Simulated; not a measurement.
# CHP₂ (quartet): PBE, r2SCAN, PBE0, B3LYP, CAM-B3LYP over vertical spin and charge gaps and displaced geometries, cc-pVDZ

Aim: run CHP₂ (quartet) with these functionals over vertical spin and charge gaps and displaced geometries, and hold them against the top wave-function level at the same points.

The runs use an electronic-structure code, Gaussian basis; cc-pVDZ, all electrons in the functionals.

The runs, in order: PBE, r2SCAN, PBE0, B3LYP, CAM-B3LYP, at charge 0, quartet; charge 0, doublet; charge 0, sextet; charge 1, triplet; charge 1, quintet; displaced geometry v1; displaced geometry v2 (not every functional at every point).

24 further runs of the same task are left out: 2 for a known fault of the program, 12 that didn't finish, 10 set aside as unsound or not needed.

### Step 1. The system

The geometry is a PBE0/def2-TZVP stationary point (not a proven minimum).

4 atoms, charge 0, spin multiplicity 4.

Atoms are counted from 1 here; the program's logs count them from 0.

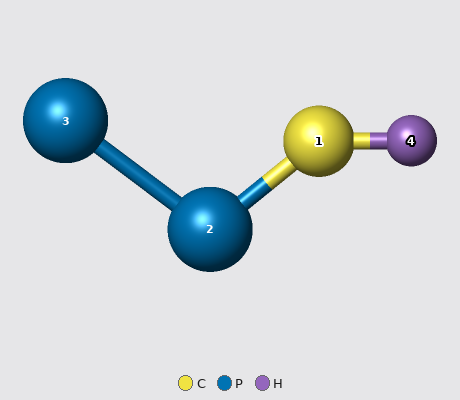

The geometry (carbon yellow, phosphorus blue, hydrogen purple); atoms are numbered from 1 in the order of the file.

No dispersion term is added. B3LYP takes the VWN-RPA correlation.

The geometry shown and the zero of energy belong to the point charge 0, quartet. The yardstick, RCCSDT(Q), and other wave-function levels (R restricted, U unrestricted, valence and pair active spaces) come from earlier runs.

### Step 2. PBE, charge 0, quartet

in.yaml reads:

```yaml
crystal:
  periodic: [false, false, false]
  atoms:
    - {symbol: C, position_ang: [0.000000, -0.762388, 1.596329]}
    - {symbol: P, position_ang: [0.000000, 0.565097, 0.628045]}
    - {symbol: P, position_ang: [0.000000, -0.235451, -1.332953]}
    - {symbol: H, position_ang: [0.000000, -1.045256, 2.639669]}
basis:
  gaussian: {orbitals: cc-pVDZ}
magnetization: {spin_polarized: true, initial_magnetization: 3}
hamiltonian: {xc: {name: PBE}}
output: {orbitals: {seedname: orbitals}}
```

Run with:

```bash
> dft run in.yaml --threads 1 --pin off --events-out ev --progress --plain --max-ram 2393MiB
```

Output (excerpt; [...] marks lines left out):

```text
Functional definition: PBE
  name "PBE"
  cite "Perdew, Burke & Ernzerhof, Phys. Rev. Lett. 77, 3865 (1996) doi:10.1103/PhysRevLett.77.3865"
  parent pbe
[...]
561 factors; integrals over basis functions are off by at most 9.6e-4 eV
[...]
mean field -19616.74506014 eV, -720.9020842529 hartree, gradient 1.7e-5 eV, S^2 3.786592; 0 other end points of the search recorded, 0 dependent functions left out
reference -19616.74508969 eV, -720.9020853387 hartree; 20, 17 occupied and 35, 38 virtual orbitals, 561 factors
Total energy: -19616.74508969 eV, -720.9020853387 hartree
```

It took 1.7 s on 1 thread of Arm Neoverse V1, shared host.

From the report: ⟨S²⟩ of the determinant 3.787 (pure quartet: 3.75).

### Step 3. PBE, charge 0, doublet

in.yaml, as its differences from that of step 2:

```diff
@@ -9,3 +9,3 @@
   gaussian: {orbitals: cc-pVDZ}
-magnetization: {spin_polarized: true, initial_magnetization: 3}
+magnetization: {spin_polarized: true, initial_magnetization: 1}
 hamiltonian: {xc: {name: PBE}}
```

The command is unchanged.

Output (excerpt; [...] marks lines left out):

```text
Functional definition: PBE
  name "PBE"
  cite "Perdew, Burke & Ernzerhof, Phys. Rev. Lett. 77, 3865 (1996) doi:10.1103/PhysRevLett.77.3865"
  parent pbe
[...]
561 factors; integrals over basis functions are off by at most 9.6e-4 eV
[...]
mean field -19616.48939332 eV, -720.8926886704 hartree, gradient 3.0e-6 eV, S^2 1.761712; 13 other end points of the search recorded, 0 dependent functions left out
reference -19616.48942273 eV, -720.8926897513 hartree; 19, 18 occupied and 36, 37 virtual orbitals, 561 factors
Total energy: -19616.48942273 eV, -720.8926897513 hartree
```

Run time: 15 s. Hardware: 1 thread of Arm Neoverse V1, shared host.

From the report: ⟨S²⟩ of the determinant 1.762 (pure doublet: 0.75). The determinant is far from a pure spin state, so its energy mixes those of several spin states (harmless only where they are near-degenerate, as at dissociation).

From charge 0, quartet: +24.7 kJ/mol.

### Step 4. PBE, charge 0, sextet

in.yaml, as its differences from that of step 3:

```diff
@@ -9,3 +9,3 @@
   gaussian: {orbitals: cc-pVDZ}
-magnetization: {spin_polarized: true, initial_magnetization: 1}
+magnetization: {spin_polarized: true, initial_magnetization: 5}
 hamiltonian: {xc: {name: PBE}}
```

The command is unchanged.

Output (excerpt; [...] marks lines left out):

```text
Functional definition: PBE
  name "PBE"
  cite "Perdew, Burke & Ernzerhof, Phys. Rev. Lett. 77, 3865 (1996) doi:10.1103/PhysRevLett.77.3865"
  parent pbe
[...]
561 factors; integrals over basis functions are off by at most 9.6e-4 eV
[...]
mean field -19613.01762466 eV, -720.7651035256 hartree, gradient 2.8e-5 eV, S^2 8.762857; 4 other end points of the search recorded, 0 dependent functions left out
reference -19613.01765588 eV, -720.7651046726 hartree; 21, 16 occupied and 34, 39 virtual orbitals, 561 factors
Total energy: -19613.01765588 eV, -720.7651046726 hartree
```

Run time: 3.3 s. Hardware: 1 thread of Arm Neoverse V1, shared host.

From the report: ⟨S²⟩ of the determinant 8.763 (pure sextet: 8.75).

From charge 0, quartet: +359.6 kJ/mol.

### Step 5. PBE, charge 1, triplet

in.yaml, as its differences from that of step 4:

```diff
@@ -9,3 +9,4 @@
   gaussian: {orbitals: cc-pVDZ}
-magnetization: {spin_polarized: true, initial_magnetization: 5}
+total_charge: 1
+magnetization: {spin_polarized: true, initial_magnetization: 2}
 hamiltonian: {xc: {name: PBE}}
```

The command is unchanged.

Output (excerpt; [...] marks lines left out):

```text
Functional definition: PBE
  name "PBE"
  cite "Perdew, Burke & Ernzerhof, Phys. Rev. Lett. 77, 3865 (1996) doi:10.1103/PhysRevLett.77.3865"
  parent pbe
[...]
561 factors; integrals over basis functions are off by at most 9.6e-4 eV
[...]
mean field -19608.33053114 eV, -720.5928560155 hartree, gradient 3.5e-6 eV, S^2 2.029573; 7 other end points of the search recorded, 0 dependent functions left out
reference -19608.33055773 eV, -720.5928569928 hartree; 19, 17 occupied and 36, 38 virtual orbitals, 561 factors
Total energy: -19608.33055773 eV, -720.5928569928 hartree
```

Wall time 6.5 s (1 thread of Arm Neoverse V1, shared host).

From the report: ⟨S²⟩ of the determinant 2.030 (pure triplet: 2.00).

From charge 0, quartet: +811.9 kJ/mol.

### Step 6. PBE, charge 1, quintet

in.yaml, as its differences from that of step 5:

```diff
@@ -10,3 +10,3 @@
 total_charge: 1
-magnetization: {spin_polarized: true, initial_magnetization: 2}
+magnetization: {spin_polarized: true, initial_magnetization: 4}
 hamiltonian: {xc: {name: PBE}}
```

The command is unchanged.

Output (excerpt; [...] marks lines left out):

```text
Functional definition: PBE
  name "PBE"
  cite "Perdew, Burke & Ernzerhof, Phys. Rev. Lett. 77, 3865 (1996) doi:10.1103/PhysRevLett.77.3865"
  parent pbe
[...]
561 factors; integrals over basis functions are off by at most 9.6e-4 eV
[...]
mean field -19606.38944304 eV, -720.5215223436 hartree, gradient 3.8e-6 eV, S^2 6.015175; 10 other end points of the search recorded, 0 dependent functions left out
reference -19606.38947028 eV, -720.5215233446 hartree; 20, 16 occupied and 35, 39 virtual orbitals, 561 factors
Total energy: -19606.38947028 eV, -720.5215233446 hartree
```

It took 11 s on 1 thread of Arm Neoverse V1, shared host.

From the report: ⟨S²⟩ of the determinant 6.015 (pure quintet: 6.00).

From charge 0, quartet: +999.2 kJ/mol.

### Step 7. PBE, displaced geometry v1

in.yaml reads:

```yaml
crystal:
  periodic: [false, false, false]
  atoms:
    - {symbol: C, position_ang: [-0.018381, -0.773290, 1.623474]}
    - {symbol: P, position_ang: [-0.019214, 0.538053, 0.644037]}
    - {symbol: P, position_ang: [0.028750, -0.203185, -1.359574]}
    - {symbol: H, position_ang: [-0.074027, -1.075805, 2.642850]}
basis:
  gaussian: {orbitals: cc-pVDZ}
magnetization: {spin_polarized: true, initial_magnetization: 3}
hamiltonian: {xc: {name: PBE}}
output: {orbitals: {seedname: orbitals}}
```

Same command.

Output (excerpt; [...] marks lines left out):

```text
Functional definition: PBE
  name "PBE"
  cite "Perdew, Burke & Ernzerhof, Phys. Rev. Lett. 77, 3865 (1996) doi:10.1103/PhysRevLett.77.3865"
  parent pbe
[...]
561 factors; integrals over basis functions are off by at most 1.0e-3 eV
[...]
mean field -19616.73316793 eV, -720.9016472222 hartree, gradient 2.0e-5 eV, S^2 3.785900; 0 other end points of the search recorded, 0 dependent functions left out
reference -19616.73319769 eV, -720.9016483157 hartree; 20, 17 occupied and 35, 38 virtual orbitals, 561 factors
Total energy: -19616.73319769 eV, -720.9016483157 hartree
```

Wall time 1.7 s (1 thread of Arm Neoverse V1, shared host).

From the report: ⟨S²⟩ of the determinant 3.786 (pure quartet: 3.75).

From charge 0, quartet: +1.1 kJ/mol.

### Step 8. PBE, displaced geometry v2

in.yaml reads:

```yaml
crystal:
  periodic: [false, false, false]
  atoms:
    - {symbol: C, position_ang: [0.104654, -0.754845, 1.589838]}
    - {symbol: P, position_ang: [-0.060220, 0.581014, 0.633147]}
    - {symbol: P, position_ang: [0.016400, -0.251958, -1.336031]}
    - {symbol: H, position_ang: [0.099509, -1.117032, 2.654805]}
basis:
  gaussian: {orbitals: cc-pVDZ}
magnetization: {spin_polarized: true, initial_magnetization: 3}
hamiltonian: {xc: {name: PBE}}
output: {orbitals: {seedname: orbitals}}
```

Launched as before.

Output (excerpt; [...] marks lines left out):

```text
Functional definition: PBE
  name "PBE"
  cite "Perdew, Burke & Ernzerhof, Phys. Rev. Lett. 77, 3865 (1996) doi:10.1103/PhysRevLett.77.3865"
  parent pbe
[...]
561 factors; integrals over basis functions are off by at most 9.7e-4 eV
[...]
mean field -19616.75085521 eV, -720.9022972178 hartree, gradient 2.7e-5 eV, S^2 3.788167; 0 other end points of the search recorded, 0 dependent functions left out
reference -19616.75088490 eV, -720.9022983089 hartree; 20, 17 occupied and 35, 38 virtual orbitals, 561 factors
Total energy: -19616.75088490 eV, -720.9022983089 hartree
```

It took 1.7 s on 1 thread of Arm Neoverse V1, shared host.

From the report: ⟨S²⟩ of the determinant 3.788 (pure quartet: 3.75).

From charge 0, quartet: -0.6 kJ/mol.

### Step 9. r2SCAN, charge 0, quartet

in.yaml reads:

```yaml
crystal:
  periodic: [false, false, false]
  atoms:
    - {symbol: C, position_ang: [0.000000, -0.762388, 1.596329]}
    - {symbol: P, position_ang: [0.000000, 0.565097, 0.628045]}
    - {symbol: P, position_ang: [0.000000, -0.235451, -1.332953]}
    - {symbol: H, position_ang: [0.000000, -1.045256, 2.639669]}
basis:
  gaussian: {orbitals: cc-pVDZ}
magnetization: {spin_polarized: true, initial_magnetization: 3}
hamiltonian: {xc: {name: r2SCAN}}
```

Same command.

Output (excerpt; [...] marks lines left out):

```text
Functional definition: r2SCAN
  name "r2SCAN"
  cite "Furness, Kaplan, Ning, Perdew & Sun, J. Phys. Chem. Lett. 11, 8208 (2020) doi:10.1021/acs.jpclett.0c02405"
  cite "Furness, Kaplan, Ning, Perdew & Sun, J. Phys. Chem. Lett. 11, 9248 (2020) doi:10.1021/acs.jpclett.0c03077"
  parent r2scan
[...]
561 factors; integrals over basis functions are off by at most 9.6e-4 eV
[...]
mean field -19624.76175571 eV, -721.1966923809 hartree, gradient 4.2e-5 eV, S^2 3.836201; 0 other end points of the search recorded, 0 dependent functions left out
reference -19624.76176371 eV, -721.1966926752 hartree; 20, 17 occupied and 35, 38 virtual orbitals, 561 factors
Total energy: -19624.76176371 eV, -721.1966926752 hartree
```

Wall time 4.4 s (1 thread of Arm Neoverse V1, shared host).

From the report: ⟨S²⟩ of the determinant 3.836 (pure quartet: 3.75).

### Step 10. r2SCAN, charge 0, doublet

in.yaml, as its differences from that of step 9:

```diff
@@ -9,3 +9,3 @@
   gaussian: {orbitals: cc-pVDZ}
-magnetization: {spin_polarized: true, initial_magnetization: 3}
+magnetization: {spin_polarized: true, initial_magnetization: 1}
 hamiltonian: {xc: {name: r2SCAN}}
```

Same command.

Output (excerpt; [...] marks lines left out):

```text
Functional definition: r2SCAN
  name "r2SCAN"
  cite "Furness, Kaplan, Ning, Perdew & Sun, J. Phys. Chem. Lett. 11, 8208 (2020) doi:10.1021/acs.jpclett.0c02405"
  cite "Furness, Kaplan, Ning, Perdew & Sun, J. Phys. Chem. Lett. 11, 9248 (2020) doi:10.1021/acs.jpclett.0c03077"
  parent r2scan
[...]
561 factors; integrals over basis functions are off by at most 9.6e-4 eV
[...]
mean field -19624.46904704 eV, -721.1859355359 hartree, gradient 2.5e-5 eV, S^2 1.792639; 12 other end points of the search recorded, 0 dependent functions left out
reference -19624.46905498 eV, -721.1859358275 hartree; 19, 18 occupied and 36, 37 virtual orbitals, 561 factors
Total energy: -19624.46905498 eV, -721.1859358275 hartree
```

It took 31 s on 1 thread of Arm Neoverse V1, shared host.

From the report: ⟨S²⟩ of the determinant 1.793 (pure doublet: 0.75). The determinant is far from a pure spin state, so its energy mixes those of several spin states (harmless only where they are near-degenerate, as at dissociation).

From charge 0, quartet: +28.2 kJ/mol.

### Step 11. r2SCAN, charge 0, sextet

in.yaml, as its differences from that of step 10:

```diff
@@ -9,3 +9,4 @@
   gaussian: {orbitals: cc-pVDZ}
-magnetization: {spin_polarized: true, initial_magnetization: 1}
+magnetization: {spin_polarized: true, initial_magnetization: 5}
 hamiltonian: {xc: {name: r2SCAN}}
+output: {forces: true}
```

Launched as before.

Output:

```text
Functional definition: r2SCAN
  name "r2SCAN"
  cite "Furness, Kaplan, Ning, Perdew & Sun, J. Phys. Chem. Lett. 11, 8208 (2020) doi:10.1021/acs.jpclett.0c02405"
  cite "Furness, Kaplan, Ning, Perdew & Sun, J. Phys. Chem. Lett. 11, 9248 (2020) doi:10.1021/acs.jpclett.0c03077"
  parent r2scan
  parameter k0 = 0.174
  parameter k1 = 0.065
  parameter a1 = 4.9479
  exchange = r2scan_x(k0 = k0, k1 = k1, a1 = a1)
  correlation = r2scan_c
561 factors; integrals over basis functions are off by at most 9.6e-4 eV
mean field evaluation 1: about -19617.1357 eV, gradient 2.5e1 eV
mean field evaluation 2: about -19605.0767 eV, gradient 4.6e1 eV
mean field evaluation 4: about -19621.1923 eV, gradient 3.1e0 eV
mean field evaluation 8: about -19621.2758 eV, gradient 1.7e-1 eV
mean field evaluation 16: about -19621.2760 eV, gradient 5.5e-5 eV
mean field evaluation 32: about -19620.7207 eV, gradient 4.2e0 eV
mean field -19621.27603179 eV, -721.0685943898 hartree, gradient 2.4e-5 eV, S^2 8.778613; 4 other end points of the search recorded, 0 dependent functions left out
the calculation of the forces begins
reference -19621.27604014 eV, -721.0685946964 hartree; 21, 16 occupied and 34, 39 virtual orbitals, 561 factors
Total energy: -19621.27604014 eV, -721.0685946964 hartree
Atom 0 at     0.000000    -0.762388     1.596329 Å, force    -0.000000    -4.682840     3.185852 eV/Å
Atom 1 at     0.000000     0.565097     0.628045 Å, force     0.000000     5.736202    -1.106581 eV/Å
Atom 2 at     0.000000    -0.235451    -1.332953 Å, force     0.000000    -0.969054    -2.374396 eV/Å
Atom 3 at     0.000000    -1.045256     2.639669 Å, force     0.000000    -0.084308     0.295125 eV/Å
Dipole moment:    -0.000000    -0.023636     0.179531 e Å
```

It took 8.5 s on 1 thread of Arm Neoverse V1, shared host.

From the report: ⟨S²⟩ of the determinant 8.779 (pure sextet: 8.75).

From charge 0, quartet: +336.3 kJ/mol.

### Step 12. r2SCAN, charge 1, triplet

in.yaml, as its differences from that of step 11:

```diff
@@ -9,4 +9,4 @@
   gaussian: {orbitals: cc-pVDZ}
-magnetization: {spin_polarized: true, initial_magnetization: 5}
+total_charge: 1
+magnetization: {spin_polarized: true, initial_magnetization: 2}
 hamiltonian: {xc: {name: r2SCAN}}
-output: {forces: true}
```

The command is unchanged.

Output (excerpt; [...] marks lines left out):

```text
Functional definition: r2SCAN
  name "r2SCAN"
  cite "Furness, Kaplan, Ning, Perdew & Sun, J. Phys. Chem. Lett. 11, 8208 (2020) doi:10.1021/acs.jpclett.0c02405"
  cite "Furness, Kaplan, Ning, Perdew & Sun, J. Phys. Chem. Lett. 11, 9248 (2020) doi:10.1021/acs.jpclett.0c03077"
  parent r2scan
[...]
561 factors; integrals over basis functions are off by at most 9.6e-4 eV
[...]
mean field -19616.06398886 eV, -720.8770553450 hartree, gradient 1.4e-5 eV, S^2 2.176710; 7 other end points of the search recorded, 0 dependent functions left out
reference -19616.06399704 eV, -720.8770556457 hartree; 19, 17 occupied and 36, 38 virtual orbitals, 561 factors
Total energy: -19616.06399704 eV, -720.8770556457 hartree
```

It took 22 s on 1 thread of Arm Neoverse V1, shared host.

From the report: ⟨S²⟩ of the determinant 2.177 (pure triplet: 2.00).

From charge 0, quartet: +839.2 kJ/mol.

### Step 13. r2SCAN, charge 1, quintet

in.yaml, as its differences from that of step 12:

```diff
@@ -10,3 +10,3 @@
 total_charge: 1
-magnetization: {spin_polarized: true, initial_magnetization: 2}
+magnetization: {spin_polarized: true, initial_magnetization: 4}
 hamiltonian: {xc: {name: r2SCAN}}
```

The command is unchanged.

Output (excerpt; [...] marks lines left out):

```text
Functional definition: r2SCAN
  name "r2SCAN"
  cite "Furness, Kaplan, Ning, Perdew & Sun, J. Phys. Chem. Lett. 11, 8208 (2020) doi:10.1021/acs.jpclett.0c02405"
  cite "Furness, Kaplan, Ning, Perdew & Sun, J. Phys. Chem. Lett. 11, 9248 (2020) doi:10.1021/acs.jpclett.0c03077"
  parent r2scan
[...]
561 factors; integrals over basis functions are off by at most 9.6e-4 eV
[...]
mean field -19614.35723572 eV, -720.8143333239 hartree, gradient 8.6e-6 eV, S^2 6.034991; 8 other end points of the search recorded, 0 dependent functions left out
reference -19614.35724416 eV, -720.8143336340 hartree; 20, 16 occupied and 35, 39 virtual orbitals, 561 factors
Total energy: -19614.35724416 eV, -720.8143336340 hartree
```

It took 26 s on 1 thread of Arm Neoverse V1, shared host.

From the report: ⟨S²⟩ of the determinant 6.035 (pure quintet: 6.00).

From charge 0, quartet: +1003.9 kJ/mol.

### Step 14. r2SCAN, displaced geometry v1

in.yaml reads:

```yaml
crystal:
  periodic: [false, false, false]
  atoms:
    - {symbol: C, position_ang: [-0.018381, -0.773290, 1.623474]}
    - {symbol: P, position_ang: [-0.019214, 0.538053, 0.644037]}
    - {symbol: P, position_ang: [0.028750, -0.203185, -1.359574]}
    - {symbol: H, position_ang: [-0.074027, -1.075805, 2.642850]}
basis:
  gaussian: {orbitals: cc-pVDZ}
magnetization: {spin_polarized: true, initial_magnetization: 3}
hamiltonian: {xc: {name: r2SCAN}}
```

Launched as before.

Output (excerpt; [...] marks lines left out):

```text
Functional definition: r2SCAN
  name "r2SCAN"
  cite "Furness, Kaplan, Ning, Perdew & Sun, J. Phys. Chem. Lett. 11, 8208 (2020) doi:10.1021/acs.jpclett.0c02405"
  cite "Furness, Kaplan, Ning, Perdew & Sun, J. Phys. Chem. Lett. 11, 9248 (2020) doi:10.1021/acs.jpclett.0c03077"
  parent r2scan
[...]
561 factors; integrals over basis functions are off by at most 1.0e-3 eV
[...]
mean field -19624.74591204 eV, -721.1961101368 hartree, gradient 6.1e-6 eV, S^2 3.835026; 0 other end points of the search recorded, 0 dependent functions left out
reference -19624.74592005 eV, -721.1961104312 hartree; 20, 17 occupied and 35, 38 virtual orbitals, 561 factors
Total energy: -19624.74592005 eV, -721.1961104312 hartree
```

It took 4.4 s on 1 thread of Arm Neoverse V1, shared host.

From the report: ⟨S²⟩ of the determinant 3.835 (pure quartet: 3.75).

From charge 0, quartet: +1.5 kJ/mol.

### Step 15. r2SCAN, displaced geometry v2

in.yaml reads:

```yaml
crystal:
  periodic: [false, false, false]
  atoms:
    - {symbol: C, position_ang: [0.104654, -0.754845, 1.589838]}
    - {symbol: P, position_ang: [-0.060220, 0.581014, 0.633147]}
    - {symbol: P, position_ang: [0.016400, -0.251958, -1.336031]}
    - {symbol: H, position_ang: [0.099509, -1.117032, 2.654805]}
basis:
  gaussian: {orbitals: cc-pVDZ}
magnetization: {spin_polarized: true, initial_magnetization: 3}
hamiltonian: {xc: {name: r2SCAN}}
```

Same command.

Output (excerpt; [...] marks lines left out):

```text
Functional definition: r2SCAN
  name "r2SCAN"
  cite "Furness, Kaplan, Ning, Perdew & Sun, J. Phys. Chem. Lett. 11, 8208 (2020) doi:10.1021/acs.jpclett.0c02405"
  cite "Furness, Kaplan, Ning, Perdew & Sun, J. Phys. Chem. Lett. 11, 9248 (2020) doi:10.1021/acs.jpclett.0c03077"
  parent r2scan
[...]
561 factors; integrals over basis functions are off by at most 9.7e-4 eV
[...]
mean field -19624.75062035 eV, -721.1962831641 hartree, gradient 4.7e-5 eV, S^2 3.839509; 0 other end points of the search recorded, 0 dependent functions left out
reference -19624.75062844 eV, -721.1962834615 hartree; 20, 17 occupied and 35, 38 virtual orbitals, 561 factors
Total energy: -19624.75062844 eV, -721.1962834615 hartree
```

It took 4.4 s on 1 thread of Arm Neoverse V1, shared host.

From the report: ⟨S²⟩ of the determinant 3.840 (pure quartet: 3.75).

From charge 0, quartet: +1.1 kJ/mol.

### Step 16. PBE0, charge 0, quartet

in.yaml reads:

```yaml
crystal:
  periodic: [false, false, false]
  atoms:
    - {symbol: C, position_ang: [0.000000, -0.762388, 1.596329]}
    - {symbol: P, position_ang: [0.000000, 0.565097, 0.628045]}
    - {symbol: P, position_ang: [0.000000, -0.235451, -1.332953]}
    - {symbol: H, position_ang: [0.000000, -1.045256, 2.639669]}
basis:
  gaussian: {orbitals: cc-pVDZ}
magnetization: {spin_polarized: true, initial_magnetization: 3}
hamiltonian: {xc: {name: PBE0}}
output: {orbitals: {seedname: orbitals}}
```

Launched as before.

Output (excerpt; [...] marks lines left out):

```text
Functional definition: PBE0
  name "PBE0"
  cite "Adamo & Barone, J. Chem. Phys. 110, 6158 (1999) doi:10.1063/1.478522"
  cite "Perdew, Burke & Ernzerhof, Phys. Rev. Lett. 77, 3865 (1996) doi:10.1103/PhysRevLett.77.3865"
  parent pbe
[...]
561 factors; integrals over basis functions are off by at most 9.6e-4 eV
[...]
mean field -19618.36526330 eV, -720.9616256206 hartree, gradient 3.7e-5 eV, S^2 3.838726; 0 other end points of the search recorded, 0 dependent functions left out
reference -19618.36528572 eV, -720.9616264446 hartree; 20, 17 occupied and 35, 38 virtual orbitals, 561 factors
Total energy: -19618.36528572 eV, -720.9616264446 hartree
```

Wall time 2.4 s (1 thread of Arm Neoverse V1, shared host).

From the report: ⟨S²⟩ of the determinant 3.839 (pure quartet: 3.75).

(Part 1 of 3 ends here.)
